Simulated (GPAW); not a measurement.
## Magnetic state of NdAs from several starts

Does NdAs prefer parallel or opposed moments, or none?

Method: PBE with U = 6 eV on Nd f; plane waves with GPAW's PAW setups, scalar-relativistic, in GPAW 26.7.0.

### 1. The structure

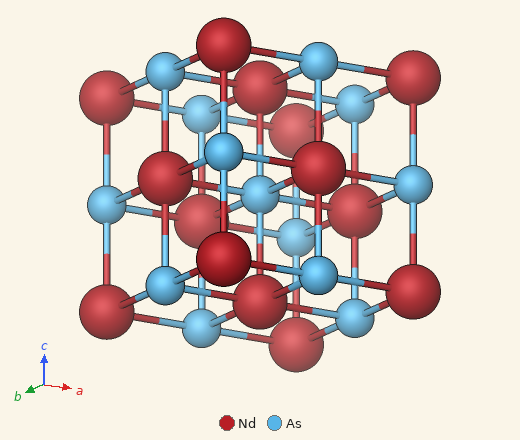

Start, viewed from a free direction; neodymium red, arsenic blue. This picture shows the conventional cell, with its axes. Some periodic images of atoms are drawn too.

The settings of this session are not all sound (see the inputs), so it shows what such settings give, not the properties of the crystal.

### 2. Run 1 (ferro +)

Parallel moments need no larger cell; this start tests for a ferromagnetic state only. A Hubbard term is added for the open shell, at a value in common use.

The input, order1.py:

```python
import json
import numpy as np
from ase import Atoms
from ase.parallel import paropen, parprint
from gpaw import GPAW

atoms = Atoms(['Nd', 'As'],
    cell=[[0.0, 2.979, 2.979],
         [2.979, 0.0, 2.979],
         [2.979, 2.979, 0.0]],
    scaled_positions=[[0.0, 0.0, 0.0],
         [0.5, 0.5, 0.5]],
    pbc=True,
    magmoms=[3.0, 0.0])
atoms.calc = GPAW(mode={'name': 'pw', 'ecut': 560.0},
    xc='PBE',
    kpts={'size': (6, 6, 6), 'gamma': True},
    occupations={'name': 'fermi-dirac', 'width': 0.1},
    convergence={'density': 0.0001, 'energy': 1e-05},
    maxiter=200,
    setups={'Nd': ':f,6.0'},
    symmetry={'tolerance': 1e-4},
    txt='order1.txt')
e = atoms.get_potential_energy(force_consistent=True)
res = {'free_energy': e, 'energy_sigma0': atoms.get_potential_energy(), 'fermi_energy': atoms.calc.get_fermi_level()}
res['moments'] = atoms.get_magnetic_moments().tolist()
res['total'] = atoms.get_magnetic_moment()
parprint('site moments (muB):', np.round(res['moments'], 3))
parprint(f"total moment: {res['total']:.3f} muB")
parprint(f'free energy: {e:.6f} eV')
atoms.calc.write('order1.gpw')
with paropen('results.json', 'w') as f:
    json.dump(res, f)
```

Started as:

```
> OMP_NUM_THREADS=1 python3 order1.py > order1.log
```

Numbers of over 12 decimals in the logs are rounded to 6 here.

The log of the run:

```text
site moments (muB): [ 2.938 -0.048]
total moment: 2.986 muB
free energy: -12.235023 eV

--- order1.txt ---
Input parameters:
  mode=PW(ecut=560.0),
  convergence={'density': 0.0001, 'energy': 1e-05},
  kpts=MonkhorstPack(size=(6, 6, 6), gamma=True),
  maxiter=200,
  occupations=Occupations(name='fermi-dirac', width=0.1),
  setups={'Nd': ':f,6.0'},
  symmetry=Symmetry(tolerance=0.0001),
  xc=XC(name='PBE')

Diagonalizing LCAO Hamiltonian
Converting LCAO to pw mode

                As

       Nd

Atoms  # Å, Bohr magnetons
|   | symbol |        x |        y |        z |    initial magnetic moments |
|---|--------|----------|----------|----------|-----------------------------|
| 0 |     Nd | 0.000000 | 0.000000 | 0.000000 | ( 0.0000,  0.0000,  3.0000) |
| 1 |     As | 2.979000 | 2.979000 | 2.979000 | ( 0.0000,  0.0000,  0.0000) |

Unit cell  # Å
| periodic |        x |        y |        z |  lengths |    angles |
|----------|----------|----------|----------|----------|-----------|
|      yes | 0.000000 | 2.979000 | 2.979000 | 4.212942 | 60.000000 |
|      yes | 2.979000 | 0.000000 | 2.979000 | 4.212942 | 60.000000 |
|      yes | 2.979000 | 2.979000 | 0.000000 | 4.212942 | 60.000000 |

Number of symmetries: 48

BZ-sampling:
  Number of BZ points: 216
  Number of IBZ points: 16

  Monkhorst-Pack size: [6, 6, 6]
  Monkhorst-Pack shift: [0.083333, 0.083333, 0.083333]

K-points  # in reciprocal-cell coordinates
|     |                                coordinates |     weight |
|-----|--------------------------------------------|------------|
|   0 | (  0.00000000,   0.00000000,   0.00000000) | 0.00462963 |
|   1 | (  0.16666667,   0.16666667,   0.00000000) | 0.02777778 |
|   2 | (  0.16666667,   0.16666667,   0.16666667) | 0.03703704 |
|   3 | (  0.33333333,   0.16666667,   0.16666667) | 0.05555556 |
|   4 | (  0.33333333,   0.33333333,  -0.33333333) | 0.05555556 |
|   5 | (  0.33333333,   0.33333333,   0.00000000) | 0.02777778 |
|   6 | (  0.33333333,   0.33333333,   0.16666667) | 0.11111111 |
|   7 | (  0.33333333,   0.33333333,   0.33333333) | 0.03703704 |
|   8 | (  0.50000000,   0.33333333,  -0.33333333) | 0.11111111 |
|   9 | (  0.50000000,   0.33333333,  -0.16666667) | 0.05555556 |
| ... |                                            |            |
|  15 | (  0.50000000,   0.50000000,   0.50000000) | 0.01851852 |

Plane wave coefficients: 1639
Cutoff: 560.0 eV

Spin-components: 2 (collinear spins)
Bands:           18
Projectors:      13
Spin-degeneracy: 1
Datatype:        complex128

Parallelization:
  kpt:    1
  domain: 1
  band:   1

Density:
  Valence electrons: 19.0
  Components: 2
  Grid points: [24 24 24]
  Charge: 0.0  # |e|

Potential:
  Grid points: [24 24 24]

species:
  Nd:
    name:    Neodymium
    Z:       60.0
    valence: 14
    core:    46
    charge:  0.0  # [|e|]
    Hubbard: {U: 6.0,  # eV
              l: 3,
              scale: True}
    compensation charges:
      type: gauss
      rc: 0.35  # [Å]
      lmax: 2
    cutoffs:
      filter: 1.17  # [Å]
      core: 2.04  # [Å]
    projectors
    | kind |    occ | energy [eV] | rcut [Å] |
    |------|--------|-------------|----------|
    |   5s |  2.000 |     -40.464 |    1.164 |
    |   6s |  2.000 |      -3.502 |    1.164 |
    |   5p |  6.000 |     -22.090 |    1.164 |
    |   6p |  0.000 |      -1.232 |    1.164 |
    |   5d |  0.000 |      -1.918 |    1.164 |
    |   4f |  4.000 |      -1.747 |    1.164 |
    |    d |        |      25.294 |    1.164 |
    |    f |        |      25.464 |    1.164 |

    Using partial waves for Nd as LCAO basis

  As:
    name:    Arsenic
    Z:       33.0
    valence: 5
    core:    28
    charge:  0.0  # [|e|]
    compensation charges:
      type: gauss
      rc: 0.33  # [Å]
      lmax: 2
    cutoffs:
      filter: 1.87  # [Å]
      core: 2.96  # [Å]
    projectors
    | kind |    occ | energy [eV] | rcut [Å] |
    |------|--------|-------------|----------|
    |   4s |  2.000 |     -14.487 |    1.058 |
    |   4p |  3.000 |      -5.196 |    1.058 |
    |    s |        |      12.725 |    1.058 |
    |    p |        |      22.016 |    1.058 |
    |    d |        |       0.000 |    1.058 |

    Using partial waves for As as LCAO basis

Reference energy: -323383.868127  # eV

eigensolver:
  PPCG
  Converge bands: occupied
  niter=2

density mixing:
  MSR1-Mixer
  Pratt-step length: 0.05
  Maximum mixing coefficient: 0.75
  Old densities: 10
  SVD Regularization: 0.005
  Good broyden scale: 1.0
  Trust region scale: 1.0
  Backstep threshold: 4.0
  History deletion threshold: 6.0
  Fourier metric: weight=20.0, sigma=0.015

occupation numbers:
  Fermi-Dirac:
    width: 0.1000  # eV

poisson solver:
  ecut: 4480.0  # eV

xc functional:
  name: PBE with 2 nearest neighbor stencil

convergence criteria:
- Maximum integral of absolute [dens]ity change: 0.0001 electrons / valence electron
- Maximum [total energy] change in last 3 cyles: 1e-05 eV / valence electron
- Maximum integral of absolute [eigenst]ate change: 4e-08 eV^2 / valence electron
maximum number of iterations: 200

SCF iterations
|iter     |      energy | eigst |  dens |  magmom |
|---------|-------------|-------|-------|---------|
|iter:   1|       0s |  -17.465015 | +0.51 |       |  +3.0058|
|iter:   2|       2s |  -10.299474 | -0.65 | -0.34 |  +2.8757|
|iter:   3|       5s |   -7.431346 | -0.22 | -0.61 |  +2.8244|
|iter:   4|       6s |   -7.551446 | -1.80 | -1.05 |  +2.8753|
|iter:   5|       8s |   -8.132856 | -1.93 | -1.16 |  +3.0212|
|iter:   6|      10s |   -8.344207 | -2.12 | -1.22 |  +3.1371|
|iter:   7|      11s |   -9.215917 | -2.14 | -1.77 |  +3.1445|
|iter:   8|      13s |  -12.101944 | -0.63 | -1.54 |  +3.1239|
|iter:   9|      15s |  -12.266026 | -2.49 | -1.57 |  +3.1065|
|iter:  10|      16s |  -11.886418 | -2.65 | -1.68 |  +3.0923|
|iter:  11|      18s |  -11.932039 | -2.72 | -1.69 |  +3.0669|
|iter:  12|      20s |  -12.006227 | -3.19 | -1.85 |  +3.0486|
|iter:  13|      22s |  -12.217435 | -1.90 | -1.93 |  +3.0060|
|iter:  14|      24s |  -12.068072 | -2.10 | -2.43 |  +3.0285|
|iter:  15|      26s |  -12.230443 | -1.97 | -2.03 |  +2.9837|
|iter:  16|      28s |  -12.222383 | -2.87 | -2.45 |  +2.9935|
|iter:  17|      30s |  -12.228843 | -3.54 | -2.73 |  +2.9843|
|iter:  18|      33s |  -12.228826 | -5.26 | -3.23 |  +2.9856|
|iter:  19|      35s |  -12.228826c| -6.15 | -3.71 |  +2.9860|
|iter:  20|      37s |  -12.228825c| -7.20 | -4.22c|  +2.9860|
|iter:  21|      38s |  -12.228824c| -7.70c| -4.71c|  +2.9859|

Converged in 21 steps
Energy contributions relative to reference atoms: (reference = -323383.868127)

Energy contributions:
  Kinetic:         -40.376248
  Coulomb:          31.342834
  Zero:              2.433415
  External:          0.000000
  Xc:               -5.622625
  Entropy:          -0.012399
  Spinorbit:         0.000000
  ----------------------------
  Free energy:     -12.235023
  Extrapolated:    -12.228824

dipole moment: (-36.972894, -36.972894, -36.972894)  # |e|*Ang

Total magnetic moment: (0.000000, 0.000000, 2.985926)

Local magnetic moments
|        x |        y |         z |
|----------|----------|-----------|
| 0.000000 | 0.000000 |  2.938166 |  # Nd   0
| 0.000000 | 0.000000 | -0.047578 |  # As   1

Fermi level: 8.272
Eigenvalues  # (at kpt = [0.000, 0.000, 0.000])
| band index |      eig [eV] | occ [0-1] |      eig [eV] | occ [0-1] |
|------------|---------------|-----------|---------------|-----------|
|          0 |       -29.609 |     1.000 |       -28.219 |     1.000 |
|          1 |       -10.428 |     1.000 |        -9.400 |     1.000 |
|          2 |       -10.428 |     1.000 |        -9.400 |     1.000 |
|          3 |       -10.428 |     1.000 |        -9.400 |     1.000 |
|          4 |        -2.126 |     1.000 |        -2.144 |     1.000 |
|          5 |         3.591 |     1.000 |         8.555 |     0.056 |
|          6 |         3.591 |     1.000 |         8.555 |     0.056 |
|          7 |         3.591 |     1.000 |         8.555 |     0.056 |
|          8 |         9.145 |     0.000 |         9.837 |     0.000 |
|          9 |         9.145 |     0.000 |         9.837 |     0.000 |
|         10 |         9.145 |     0.000 |         9.837 |     0.000 |
|         11 |         9.615 |     0.000 |        10.950 |     0.000 |
|         12 |         9.615 |     0.000 |        10.950 |     0.000 |
|         13 |         9.615 |     0.000 |        11.265 |     0.000 |
|        ... |               |           |               |           |
|         17 |        10.188 |     0.000 |        12.070 |     0.000 |

No gap
No difference between direct/indirect transitions
```

The job ended after 46 s (1 MPI rank of Intel Xeon Platinum 8559C (Emerald Rapids), shared host; peak memory 0.21 GiB).

Spin moment in the augmentation sphere by atom:

| atom | spin moment in the augmentation sphere (μB) |
| --- | --- |
| Nd1 | 2.94 |
| As2 | -0.05 |

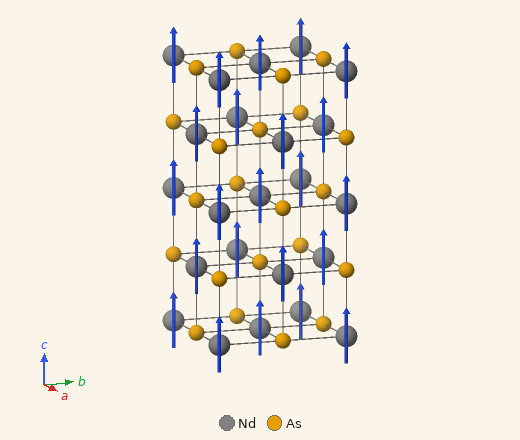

Spin moment in the augmentation sphere as arrows, the longest 2.94 μB. Up and down stand for the sign. Arrows give size and sign along the axis of quantisation, drawn up and down the page. 1×1×2 conventional cells are drawn. Some periodic images of atoms are drawn too.

Numbers from this step:

```
magnetization : 2.986 μB
final state   : ferromagnetic
```

After 21 cycles the largest moment stands at 2.94 μB.

### 3. Run 2 (antiferro q=(0,0,1/2) +-)

Another pattern of signs weighs the neighbour shells otherwise.

The cell is doubled to 4 atoms to hold this order. Its mesh is chosen so that both cells sample the same points.

order2.py is the script of step 2 with these lines changed:

```diff
@@ -6,13 +6,15 @@
 
-atoms = Atoms(['Nd', 'As'],
+atoms = Atoms(['Nd', 'Nd', 'As', 'As'],
     cell=[[0.0, 2.979, 2.979],
          [2.979, 0.0, 2.979],
-         [2.979, 2.979, 0.0]],
+         [5.958, 5.958, 0.0]],
     scaled_positions=[[0.0, 0.0, 0.0],
-         [0.5, 0.5, 0.5]],
+         [0.0, 0.0, 0.5],
+         [0.5, 0.5, 0.25],
+         [0.5, 0.5, 0.75]],
     pbc=True,
-    magmoms=[3.0, 0.0])
+    magmoms=[3.0, -3.0, 0.0, 0.0])
 atoms.calc = GPAW(mode={'name': 'pw', 'ecut': 560.0},
     xc='PBE',
-    kpts={'size': (6, 6, 6), 'gamma': True},
+    kpts={'size': (6, 6, 3), 'gamma': True},
     occupations={'name': 'fermi-dirac', 'width': 0.1},
@@ -22,3 +24,3 @@
     symmetry={'tolerance': 1e-4},
-    txt='order1.txt')
+    txt='order2.txt')
 e = atoms.get_potential_energy(force_consistent=True)
@@ -30,3 +32,3 @@
 parprint(f'free energy: {e:.6f} eV')
-atoms.calc.write('order1.gpw')
+atoms.calc.write('order2.gpw')
 with paropen('results.json', 'w') as f:
```

Started as:

```
> OMP_NUM_THREADS=1 python3 order2.py > order2.log
```

The log of the run:

```text
Input parameters:
  mode=PW(ecut=560.0),
  convergence={'density': 0.0001, 'energy': 1e-05},
  kpts=MonkhorstPack(size=(6, 6, 3), gamma=True),
  maxiter=200,
  occupations=Occupations(name='fermi-dirac', width=0.1),
  setups={'Nd': ':f,6.0'},
  symmetry=Symmetry(tolerance=0.0001),
  xc=XC(name='PBE')

Diagonalizing LCAO Hamiltonian
Converting LCAO to pw mode

                         As

                As

                Nd

       Nd

Atoms  # Å, Bohr magnetons
|   | symbol |        x |        y |        z |    initial magnetic moments |
|---|--------|----------|----------|----------|-----------------------------|
| 0 |     Nd | 0.000000 | 0.000000 | 0.000000 | ( 0.0000,  0.0000,  3.0000) |
| 1 |     Nd | 2.979000 | 2.979000 | 0.000000 | ( 0.0000,  0.0000, -3.0000) |
| 2 |     As | 2.979000 | 2.979000 | 2.979000 | ( 0.0000,  0.0000,  0.0000) |
| 3 |     As | 5.958000 | 5.958000 | 2.979000 | ( 0.0000,  0.0000,  0.0000) |

Number of symmetries: 4

BZ-sampling:
  Number of BZ points: 108
  Number of IBZ points: 34

  Monkhorst-Pack size: [6, 6, 3]
  Monkhorst-Pack shift: [0.083333, 0.083333, 0.0]

Plane wave coefficients: 3215
Cutoff: 560.0 eV

Spin-components: 2 (collinear spins)
Bands:           27
Projectors:      26
Spin-degeneracy: 1
Datatype:        complex128

Parallelization:
  kpt:    1
  domain: 1
  band:   1

Density:
  Valence electrons: 38.0
  Components: 2
  Grid points: [24 24 48]
  Charge: 0.0  # |e|

Potential:
  Grid points: [24 24 48]

[... setups left out ...]
Reference energy: -646767.736253  # eV

convergence criteria:
- Maximum integral of absolute [dens]ity change: 0.0001 electrons / valence electron
- Maximum [total energy] change in last 3 cyles: 1e-05 eV / valence electron
- Maximum integral of absolute [eigenst]ate change: 4e-08 eV^2 / valence electron
maximum number of iterations: 200

SCF iterations
|iter     |      energy | eigst |  dens |  magmom |
|---------|-------------|-------|-------|---------|
|iter:   1|       0s |  -34.896879 | +0.95 |       |  +0.0000|
|iter:   2|       8s |  -20.612750 | -0.12 | -0.34 |  -0.0000|
|iter:   3|      15s |  -15.424010 | +0.31 | -0.58 |  +0.0000|
|iter:   4|      26s |  -15.272054 | -0.49 | -0.83 |  -0.0000|
|iter:   5|      38s |  -20.747024 | -0.45 | -1.18 |  +0.0000|
|iter:   6|      49s |  -22.805329 | -0.89 | -0.94 |  -0.0000|
[...]
[... 28 iterations left out ...]
[...]
|iter:  45|     441s |  -23.838888 | -2.43 | -3.73 |  +0.0000|
|iter:  46|     452s |  -23.839507 | -3.76 | -3.08 |  +0.0000|
|iter:  47|     463s |  -23.839537 | -2.94 | -3.11 |  +0.0000|
|iter:  48|     474s |  -23.838395 | -3.50 | -3.72 |  -0.0000|
```

Elapsed: 8.4 min, on 1 MPI rank; peak memory 0.35 GiB.

The run was cut off at its time limit.

It was cut off while still iterating. More time helps where the residual falls; where it has stalled, the mixing must change.

(Continued in part 2 of 2.)

[Logs and program files are shortened in this print: banners, set-up blocks, solver, clock and traceback lines can be left out without a mark of their own.]

[Logs are printed without paths, hosts, clocks, repeated set-up lines and the standing remarks that a program may print on its own settings, such as how far it seeks lower states.]

[Hosts, paths, dates, database ids (printed as entryN), source tags and the programs' standing remarks are cut or masked in the printed files.]

[Where a cell is said to come from a database of computed structures, the database is the Materials Project.]
